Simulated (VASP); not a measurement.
## PbS (Galena) with r2SCAN + rVV10: from relaxation to properties

What structure and properties does r2SCAN + rVV10 give PbS (Galena), and how near are they to the measured ones? The steps: full relaxation (r2SCAN + rVV10), single point with fields (r2SCAN + rVV10), bands along the symmetry lines (r2SCAN + rVV10), total and projected DOS (r2SCAN + rVV10), volume scan with r2SCAN + rVV10, fit for r2SCAN + rVV10 and vibrations at Γ (r2SCAN + rVV10). The start is a cell from a database of measured crystal structures.

Program: VASP 6.6.1. Level of theory: r2SCAN with rVV10; plane waves and PAW (Pb_d, S). Results are calculated unless marked as measured.

**What experiment says.**

For PbS, alpha, rock salt (B1) (CVT-grown crystals, methanol/ethanol medium, NaCl pressure standard), “The high-pressure alpha/beta phase transition in lead sulphide (PbS): X-ray powder diffraction and quantum mechanical calculations” (2002, arxiv:cond-mat/0210013) gives, by angle-dispersive powder XRD in DAC, EOS fit: bulk modulus (b0 from Birch-Murnaghan EOS fit) 51 ± 1.2 GPa [zero-pressure value from EOS fit to compression data].

This is a report of a sequence of runs, with most program output left out.

The database entry behind the starting cell differs from later determinations by our own check (about 0.1 % short), so it need not match the best structure at ambient conditions.

**1. Starting point**

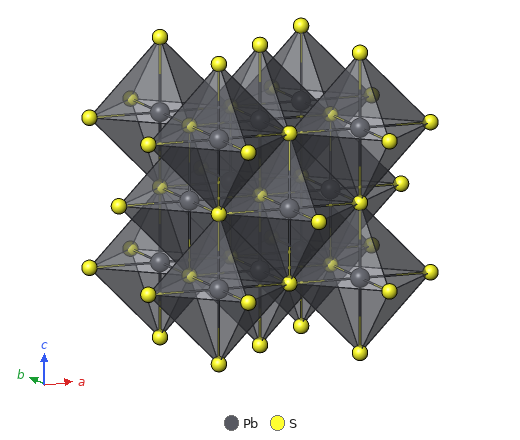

The cell as given, slightly off an axis (lead dark grey, sulfur yellow). This picture shows the conventional cell, with its axes. Some periodic images of atoms are drawn too.

**2. Full relaxation (r2SCAN + rVV10)**

Properties are meant for the cell that this level of theory prefers, so cell and atoms are relaxed first (ISIF = 3) until forces and stress are small; EDIFFG sets the threshold. r2SCAN adds the kinetic-energy density, costs more than a GGA and is run with LASPH. LUSE_VDW switches on a nonlocal correlation term for dispersion.

Contents of INCAR:

```
SYSTEM = PbS
PREC = Accurate
ENCUT = 400
EDIFF = 1E-06
NELM = 100
ISMEAR = 0
SIGMA = 0.05
LREAL = .FALSE.
ALGO = Normal
METAGGA = R2SCAN
LUSE_VDW = .TRUE.
IVDW_NL = 2
BPARAM = 11.95
CPARAM = 0.0093
LASPH = .TRUE.
NBANDS = 16
LORBIT = 11
LWAVE = .FALSE.
LCHARG = .FALSE.
KPAR = 2
IBRION = 2
NSW = 60
ISIF = 3
EDIFFG = -0.01
```

Contents of POSCAR:

```
PbS
1.0
    0.0000000000      2.9657500000      2.9657500000
    2.9657500000      0.0000000000      2.9657500000
    2.9657500000      2.9657500000      0.0000000000
Pb S
1 1
Direct
    0.0000000000      0.0000000000      0.0000000000
    0.5000000000      0.5000000000      0.5000000000
```

Contents of KPOINTS:

```
Automatic mesh
0
Gamma
7 7 7
0 0 0
```

Potentials, in the order of the species: Pb_d and S (PBE family, release 64).

Started as:

```sh
> mpirun -np 2 vasp_std
```

The job ended after 2.5 min (2 MPI ranks of AMD EPYC 7R43, shared host; peak memory 0.46 GiB; 4.7 min of CPU time).

The gap is read on the k-mesh alone, so it is an upper bound where the band edges lie off the mesh. The PAW data sets were made with PBE, which is usual practice but a small mismatch for other functionals. The run keeps the 48 symmetry operations of its start, so it cannot find a distortion of lower symmetry.

The steps of the relaxation:

```csv
step,energy less that of the first step (eV),largest force (eV/Å),pressure (GPa),volume (Å³)
1,0.0000,0.0000,0.39,52.17
2,-0.0003,0.0000,-0.16,52.65
3,-0.0004,0.0000,0.00,52.50
```

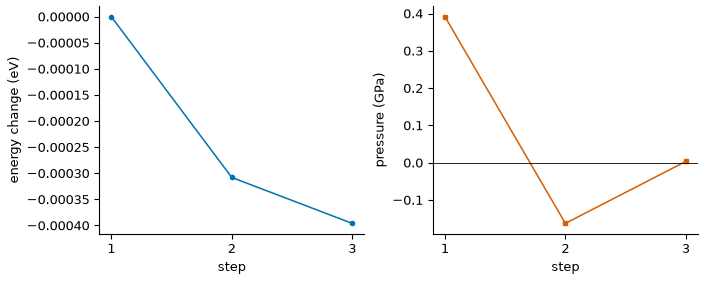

Energy and pressure along the relaxation.

```csv
"conventional cell, symmetrised",before,after,change
a (Å),5.931,5.944,+0.2 %
b (Å),5.931,5.944,+0.2 %
c (Å),5.931,5.944,+0.2 %
volume (Å³/atom),26.09,26.25,+0.6 %
```

The relaxed structure:

```cif
data_structure
_symmetry_space_group_name_H-M 'P 1'
_symmetry_Int_Tables_number 1
_cell_length_a 4.2030
_cell_length_b 4.2030
_cell_length_c 4.2030
_cell_angle_alpha 60.000
_cell_angle_beta 60.000
_cell_angle_gamma 60.000
_cell_volume 52.50
loop_
_atom_site_label
_atom_site_type_symbol
_atom_site_fract_x
_atom_site_fract_y
_atom_site_fract_z
_atom_site_occupancy
Pb1 Pb 0.00000 0.00000 0.00000 1
S2 S 0.50000 0.50000 0.50000 1
```

This step gave:

```
electrons                       : 20
bands                           : 16
irreducible k-points            : 20
symmetry operations             : 48
free energy (TOTEN)             : -65.1072 eV
Fermi energy                    : 5.648 eV
pressure                        : 0.003573 GPa
metallic                        : no
valence top at k                : 0.4286, 0, 0
conduction bottom at k          : 0.4286, 0, 0
least direct gap at k           : 0.4286, 0, 0
SCF cycles over all ionic steps : 27
gap on the k-mesh               : 1.117 eV
least direct gap on the k-mesh  : 1.117 eV
```

It ends with forces that vanish by symmetry and a pressure of 0.00 GPa. The volume lies +0.6 % from that of the database's start.

**3. Single point with fields (r2SCAN + rVV10)**

The relaxed cell gets a fresh self-consistent run, on a basis set for its own volume, to fix the density and to check the remaining stress.

Edit INCAR of step 2 so:

```diff
@@ -18,7 +18,5 @@
 LWAVE = .FALSE.
-LCHARG = .FALSE.
-KPAR = 2
-IBRION = 2
-NSW = 60
-ISIF = 3
-EDIFFG = -0.01
+LCHARG = .TRUE.
+ISIF = 2
+LELF = .TRUE.
+LVHAR = .TRUE.
```

Contents of POSCAR:

```
PbS
1.0
    0.0000000000      2.9719369847      2.9719369847
    2.9719369847      0.0000000000      2.9719369847
    2.9719369847      2.9719369847      0.0000000000
Pb S
1 1
Direct
    0.0000000000      0.0000000000      0.0000000000
    0.5000000000      0.5000000000      0.5000000000
```

KPOINTS is that of step 2.

Started as:

```sh
> mpirun -np 2 vasp_std
```

Wall time 64 s (2 MPI ranks); peak memory 0.33 GiB.

Numbers from this step:

* SCF cycles: 15
* free energy (TOTEN): -65.1073 eV
* pressure: 0.008533 GPa

Valence electrons inside each PAW sphere by angular momentum. Sphere charges, by row:

```csv
atom,s (e),p (e),d (e),tot (e)
Pb1,1.484,0.486,9.839,11.81
S2,1.337,2.36,0,3.696
```

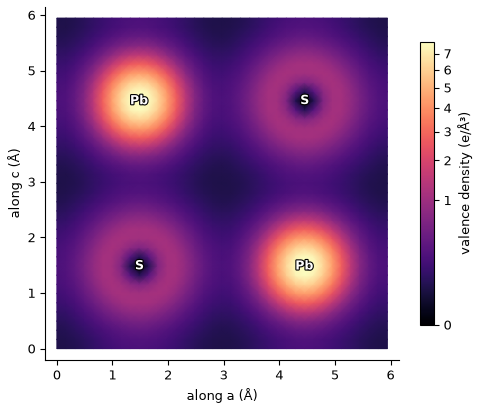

Valence density in the ac plane of the conventional cell at fractional y = 0.000, with atoms of Pb and S within 0.2 Å of it. It is the smooth field of the valence electrons, not physical close to the nuclei. The map starts off the cell's origin, so that atoms lie inside it. The colour scale is stretched toward low values.

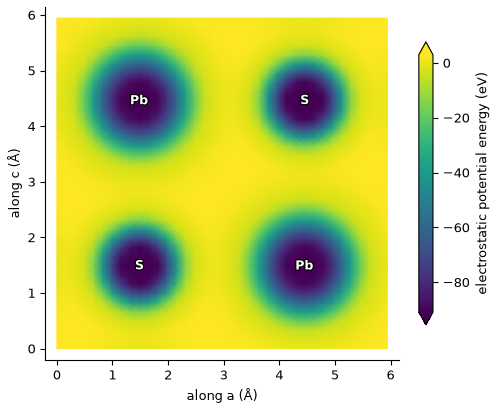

Electrostatic potential energy in the ac plane of the conventional cell at fractional y = 0.000, with atoms of Pb and S within 0.2 Å of it. With pseudopotentials it is smooth inside the atoms' cores, unlike the true potential. The map starts off the cell's origin, so that atoms lie inside it.

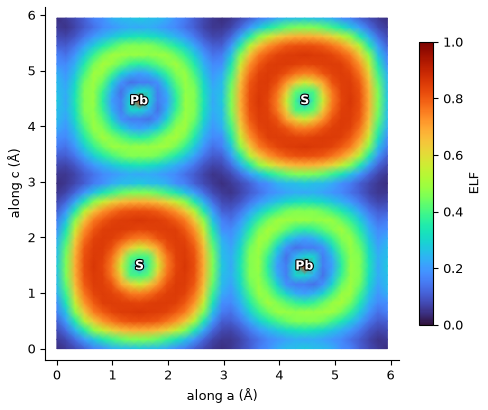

ELF in the ac plane of the conventional cell at fractional y = 0.000, with atoms of Pb and S within 0.2 Å of it. It is the smooth field of the valence electrons, not physical close to the nuclei. The map starts off the cell's origin, so that atoms lie inside it.

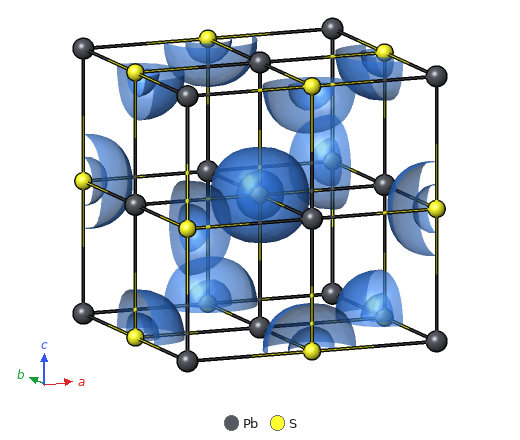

Surface of ELF = 0.78.

In this run the pressure is 0.01 GPa, small enough to go on.

**4. Bands along the symmetry lines (r2SCAN + rVV10)**

Levels along the symmetry lines show where the bands peak and cross; KPOINTS_OPT computes them in the converged potential.

Edit INCAR of step 3 so:

```diff
@@ -15,8 +15,6 @@
 LASPH = .TRUE.
-NBANDS = 16
+NBANDS = 22
 LORBIT = 11
 LWAVE = .FALSE.
-LCHARG = .TRUE.
-ISIF = 2
-LELF = .TRUE.
-LVHAR = .TRUE.
+LCHARG = .FALSE.
+KPAR = 2
```

POSCAR is that of step 3.

KPOINTS is that of step 3.

Contents of KPOINTS_OPT:

```
Line mode
16
Line-mode
Reciprocal
  0.00000000   0.00000000   0.00000000 GAMMA
  0.50000000   0.00000000   0.50000000 X

  0.50000000   0.00000000   0.50000000 X
  0.50000000   0.25000000   0.75000000 W

  0.50000000   0.25000000   0.75000000 W
  0.37500000   0.37500000   0.75000000 K

  0.37500000   0.37500000   0.75000000 K
  0.00000000   0.00000000   0.00000000 GAMMA

  0.00000000   0.00000000   0.00000000 GAMMA
  0.50000000   0.50000000   0.50000000 L

  0.50000000   0.50000000   0.50000000 L
  0.62500000   0.25000000   0.62500000 U

  0.62500000   0.25000000   0.62500000 U
  0.50000000   0.25000000   0.75000000 W

  0.50000000   0.25000000   0.75000000 W
  0.50000000   0.50000000   0.50000000 L

  0.50000000   0.50000000   0.50000000 L
  0.37500000   0.37500000   0.75000000 K

  0.62500000   0.25000000   0.62500000 U
  0.50000000   0.00000000   0.50000000 X
```

Started as:

```sh
> mpirun -np 2 vasp_std
```

It took 4 min on 2 MPI ranks; peak memory 0.46 GiB.

Spin-orbit coupling is off here; with elements this heavy it splits and shifts levels by tenths of an eV or more.

Numbers from this step:

| Item | Value |
| --- | --- |
| SCF cycles | 13 |
| bands | 22 |
| Fermi energy | 5.677 eV |
| pressure | 0.006061 GPa |
| least gap on mesh and path | 0.5997 eV |
| least direct gap on mesh and path | 0.5997 eV |
| valence top at k | 0.5, 0.5, 0.5 |
| conduction bottom at k | 0.5, 0.5, 0.5 |
| least direct gap at k | 0.5, 0.5, 0.5 |

Electronic bands along the path, in eV, zero at the valence-band top; v1 is the highest filled band, c1 the lowest empty one:

```csv
point,v4,v3,v2,v1,c1,c2,c3,c4
Γ,-6.11,-2.30,-2.30,-2.30,5.53,5.53,5.53,7.11
X,-7.35,-5.36,-3.58,-3.58,4.11,5.96,6.06,6.06
W,-8.13,-4.58,-4.58,-1.10,2.45,4.98,4.98,8.58
K,-8.17,-4.93,-3.07,-2.55,3.60,4.42,5.40,6.57
Γ,-6.11,-2.30,-2.30,-2.30,5.53,5.53,5.53,7.11
L,-9.08,-1.91,-1.91,0.00,0.60,2.18,2.18,9.07
U,-8.17,-4.93,-3.07,-2.55,3.60,4.42,5.40,6.57
W,-8.13,-4.58,-4.58,-1.10,2.45,4.98,4.98,8.58
L,-9.08,-1.91,-1.91,0.00,0.60,2.18,2.18,9.07
K,-8.17,-4.93,-3.07,-2.55,3.60,4.42,5.40,6.57
jump to U,-8.17,-4.93,-3.07,-2.55,3.60,4.42,5.40,6.57
X,-7.35,-5.36,-3.58,-3.58,4.11,5.96,6.06,6.06
```

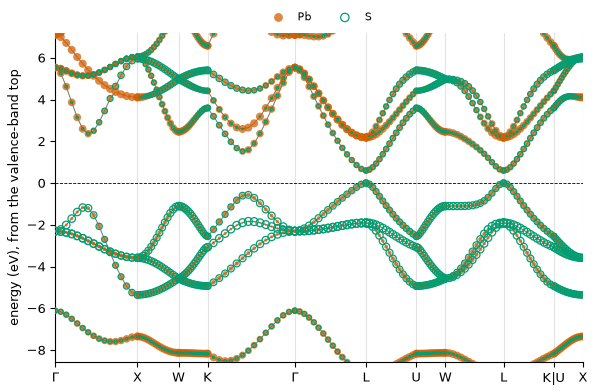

Electronic bands along the path; dots are coloured as in the legend, and their area grows with the weight.

The path lowers the gap by 0.52 eV against the mesh alone, so a band edge lies off the mesh.

**5. Total and projected DOS (r2SCAN + rVV10)**

A density of states needs more k-points than a total energy; ISMEAR = -5 takes tetrahedra, and LORBIT projects the states on the PAW spheres. The mesh is finer than in the run before.

Edit INCAR of step 4 so:

```diff
@@ -5,3 +5,3 @@
 NELM = 100
-ISMEAR = 0
+ISMEAR = -5
 SIGMA = 0.05
@@ -20 +20,2 @@
 KPAR = 2
+NEDOS = 2001
```

POSCAR is that of step 4.

Contents of KPOINTS:

```
Automatic mesh
0
Gamma
10 10 10
0 0 0
```

Started as:

```sh
> mpirun -np 2 vasp_std
```

The job ended after 2 min (2 MPI ranks; peak memory 0.49 GiB).

This step gave:

```
irreducible k-points           : 47
free energy (TOTEN)            : -65.1060 eV
Fermi energy                   : 5.612 eV
pressure                       : 0.04497 GPa
valence top at k               : 0.5, 0, 0
conduction bottom at k         : 0.5, 0, 0
least direct gap at k          : 0.5, 0, 0
gap on the k-mesh              : 0.5993 eV
least direct gap on the k-mesh : 0.5993 eV
```

The density of states has structure finer than the step of the table below, so its rows give means over 1 eV, whole bins alone (the curve runs from -12.0 to 8.50 eV). Peaks (eV: height): total -8.4: 2.03, -2.3: 2.30, -1.2: 1.74, 4.4: 3.27; S p -2.3: 0.997, -1.3: 0.709, 4.4: 0.595; Pb p -3.5: 0.196, 4.4: 0.828; Pb s -8.4: 1.16, -1.0: 0.235; S s -7.7: 0.0968, -1.0: 0.0143, 1.9: 0.0661.

States under -12.0 eV and over 8.5 eV are left out. Density of states against energy, zero at the valence-band top; means over each step; values in states/eV/cell:

```csv
energy (eV),total,S p,Pb p,Pb s,S s
-10,0,0,0,0,0
-9,0.458,0.0292,9.8e-4,0.254,0.00975
-8,1.35,0.0680,0.00403,0.768,0.0791
-7,0.176,0.00756,5.8e-4,0.0899,0.0319
-6,0.0103,1.9e-4,1.3e-5,0.00545,0.00248
-5,0.309,0.0840,0.0398,0.00403,4.2e-4
-4,1.10,0.349,0.125,0.0133,0.00371
-3,1.89,0.714,0.164,0.0295,0.00689
-2,1.51,0.637,0.0800,0.0707,0.00709
-1,1.14,0.451,0.0468,0.169,0.00947
0,0.0295,0.0106,0.00128,0.00627,2.6e-4
1,0.160,0.0104,0.0438,0.00168,0.0127
2,0.986,0.0713,0.320,0.00797,0.0559
3,1.38,0.134,0.497,0.0128,0.0259
4,1.92,0.303,0.541,0.0154,0.00865
5,1.43,0.329,0.365,0.00554,0.00324
6,0.514,0.0692,0.133,0.00218,0.00139
7,0.775,0.0243,0.125,0.00473,0.00447
8,0.965,0.0219,0.108,0.00619,0.00492
```

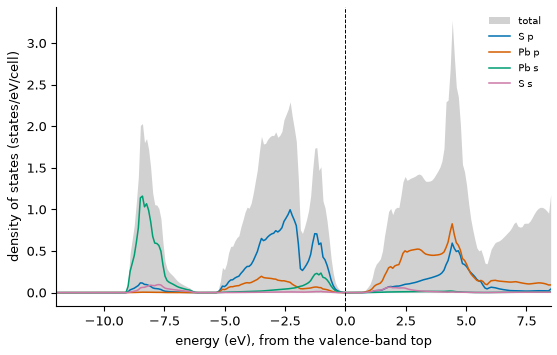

Density of states against energy.

The gap on this mesh is 0.60 eV. In the top eV of the valence band the largest shares in the PAW spheres are S p 38 % and Pb s 18 %; in the lowest eV of the conduction band, Pb p 28 %, S s 8 % and S p 7 %. The rest lies in smaller channels or between the spheres.

**6. Volume scan with r2SCAN + rVV10**

An equation of state needs energies on both sides of the minimum, all on one mesh and cutoff.

Edit INCAR of step 5 so:

```diff
@@ -5,3 +5,3 @@
 NELM = 100
-ISMEAR = -5
+ISMEAR = 0
 SIGMA = 0.05
@@ -15,3 +15,3 @@
 LASPH = .TRUE.
-NBANDS = 22
+NBANDS = 16
 LORBIT = 11
@@ -20,2 +20,2 @@
 KPAR = 2
-NEDOS = 2001
+ISIF = 2
```

Contents of POSCAR:

```
PbS
1.0
    0.0000000000      2.9112681862      2.9112681862
    2.9112681862      0.0000000000      2.9112681862
    2.9112681862      2.9112681862      0.0000000000
Pb S
1 1
Direct
    0.0000000000      0.0000000000      0.0000000000
    0.5000000000      0.5000000000      0.5000000000
```

Contents of KPOINTS:

```
Automatic mesh
0
Gamma
7 7 7
0 0 0
```

Started as:

```sh
> mpirun -np 2 vasp_std
```

Elapsed: 57 s, on 2 MPI ranks; peak memory 0.44 GiB.

The scan keeps the cell's shape and the fractional positions fixed.

Numbers from this step:

```
bands                          : 16
irreducible k-points           : 20
free energy (TOTEN)            : -65.0662 eV
Fermi energy                   : 6.516 eV
pressure                       : 4.248 GPa
valence top at k               : 0.4286, 0, 0
conduction bottom at k         : 0.4286, 0, 0
least direct gap at k          : 0.4286, 0, 0
gap on the k-mesh              : 0.9986 eV
least direct gap on the k-mesh : 0.9986 eV
```

The pressure here is 4.25 GPa.

**7. Volume scan with r2SCAN + rVV10 (run 2)**

INCAR is that of step 6.

Contents of POSCAR:

```
PbS
1.0
    0.0000000000      2.9317707503      2.9317707503
    2.9317707503      0.0000000000      2.9317707503
    2.9317707503      2.9317707503      0.0000000000
Pb S
1 1
Direct
    0.0000000000      0.0000000000      0.0000000000
    0.5000000000      0.5000000000      0.5000000000
```

KPOINTS is that of step 6.

Started as:

```sh
> mpirun -np 2 vasp_std
```

It took 61 s on 2 MPI ranks; peak memory 0.44 GiB.

This step gave:

* SCF cycles: 14
* free energy (TOTEN): -65.0894 eV
* Fermi energy: 6.255 eV
* pressure: 2.693 GPa
* gap on the k-mesh: 1.037 eV
* least direct gap on the k-mesh: 1.037 eV

The pressure falls from 4.25 to 2.69 GPa.

The run ends at a pressure of 2.69 GPa.

**8. Volume scan with r2SCAN + rVV10 (run 3)**

INCAR is that of step 7.

Contents of POSCAR:

```
PbS
1.0
    0.0000000000      2.9519904979      2.9519904979
    2.9519904979      0.0000000000      2.9519904979
    2.9519904979      2.9519904979      0.0000000000
Pb S
1 1
Direct
    0.0000000000      0.0000000000      0.0000000000
    0.5000000000      0.5000000000      0.5000000000
```

KPOINTS is that of step 7.

Started as:

```sh
> mpirun -np 2 vasp_std
```

It took 70 s on 2 MPI ranks; peak memory 0.44 GiB; 2.3 min of CPU time.

The pressure falls from 2.69 to 1.28 GPa.

The run ends at a pressure of 1.28 GPa.

**9. Volume scan with r2SCAN + rVV10 (run 4)**

INCAR is that of step 8.

Contents of POSCAR:

```
PbS
1.0
    0.0000000000      2.9719369847      2.9719369847
    2.9719369847      0.0000000000      2.9719369847
    2.9719369847      2.9719369847      0.0000000000
Pb S
1 1
Direct
    0.0000000000      0.0000000000      0.0000000000
    0.5000000000      0.5000000000      0.5000000000
```

KPOINTS is that of step 8.

Started as:

```sh
> mpirun -np 2 vasp_std
```

Elapsed: 67 s, on 2 MPI ranks; peak memory 0.45 GiB.

The pressure falls from 1.28 to 0.01 GPa.

The run ends at a pressure of 0.01 GPa.

**10. Volume scan with r2SCAN + rVV10 (run 5)**

INCAR is that of step 9.

Contents of POSCAR:

```
PbS
1.0
    0.0000000000      2.9916192602      2.9916192602
    2.9916192602      0.0000000000      2.9916192602
    2.9916192602      2.9916192602      0.0000000000
Pb S
1 1
Direct
    0.0000000000      0.0000000000      0.0000000000
    0.5000000000      0.5000000000      0.5000000000
```

KPOINTS is that of step 9.

Started as:

```sh
> mpirun -np 2 vasp_std
```

Wall time 70 s (2 MPI ranks); peak memory 0.45 GiB; 2.2 min of CPU time.

The pressure falls from 0.01 to -1.14 GPa.

The run ends at a pressure of -1.14 GPa.

**11. Volume scan with r2SCAN + rVV10 (run 6)**

INCAR is that of step 10.

Contents of POSCAR:

```
PbS
1.0
    0.0000000000      3.0110459036      3.0110459036
    3.0110459036      0.0000000000      3.0110459036
    3.0110459036      3.0110459036      0.0000000000
Pb S
1 1
Direct
    0.0000000000      0.0000000000      0.0000000000
    0.5000000000      0.5000000000      0.5000000000
```

KPOINTS is that of step 10.

Started as:

```sh
> mpirun -np 2 vasp_std
```

It took 81 s on 2 MPI ranks; peak memory 0.44 GiB; 2.5 min of CPU time.

The pressure falls from -1.14 to -2.17 GPa.

The run ends at a pressure of -2.17 GPa.

**12. Volume scan with r2SCAN + rVV10 (run 7)**

A prediction first. A parabola through the 6 pressures of evenly scaled cells so far, P = 0.01 -60.6 t +129 t² GPa with t = ln(V/V₁) and V₁ the volume at scale 1, gives -3.08 GPa at t = +0.0583.

INCAR is that of step 11.

Contents of POSCAR:

```
PbS
1.0
    0.0000000000      3.0302250570      3.0302250570
    3.0302250570      0.0000000000      3.0302250570
    3.0302250570      3.0302250570      0.0000000000
Pb S
1 1
Direct
    0.0000000000      0.0000000000      0.0000000000
    0.5000000000      0.5000000000      0.5000000000
```

KPOINTS is that of step 11.

Started as:

```sh
> mpirun -np 2 vasp_std
```

It took 71 s on 2 MPI ranks; peak memory 0.44 GiB; 2.2 min of CPU time.

The pressure falls from -2.17 to -3.10 GPa. The parabola predicted -3.08 GPa, +0.02 GPa off.

(Continued in part 2 of 2.)

[Lines on the potential files, build, host, timing and source positions are cut from VASP's logs without a mark.]

[Logs are printed without paths, hosts, clocks, repeated set-up lines and the standing remarks that a program may print on its own settings, such as how far it seeks lower states.]

[Hosts, paths, dates, database ids (printed as entryN), source tags and the programs' standing remarks are cut or masked in the printed files.]

[A measured line is paired with the nearest computed mode of its activity, which favours agreement.]

[In band tables of VASP the shares of atoms and orbitals are scaled to a sum of 1 inside the atoms' spheres.]
